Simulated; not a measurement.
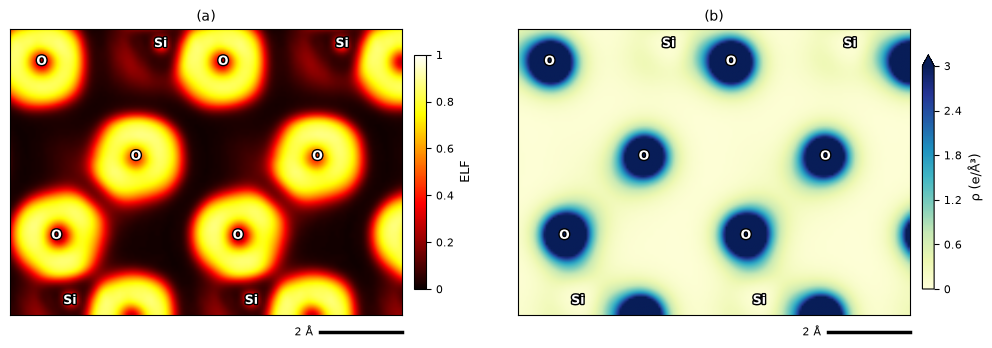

Figure. SiO$_{2}$. (a) electron localisation function; (b) valence charge density (pseudo) on the (101) plane of the conventional cell.

Space group P3₂21; computed pressure about 29 GPa in this cell.

All numbers below come from an electronic-structure code, DFT PBE, scalar-relativistic, plane waves, PAW.

In a PAW calculation such maps are meaningful between the atoms, not at the nuclei.

**Read the bonding off the picture.**

The section cuts through Si and O sites. Atoms just off the plane (Si, 0.7 Å away) can leave unmarked features too. Si–O (1.61 Å): the density is about 1.3 e/Å³ at the midpoint; the ELF peaks at about 0.85 between the atoms; a polar covalent bond. Between the atoms the lowest density in this plane is 0.03 e/Å³. The ELF also peaks beside O, away from the bonds: lone-pair regions.

Cost: the PBE relaxation behind this (9 atoms in its input) took 6.3 s (wall time) on 4 threads of Intel Xeon 6975P-C (Granite Rapids), with a peak memory of 0.43 GiB. The host was shared, so the time is rough. The program was a development build.
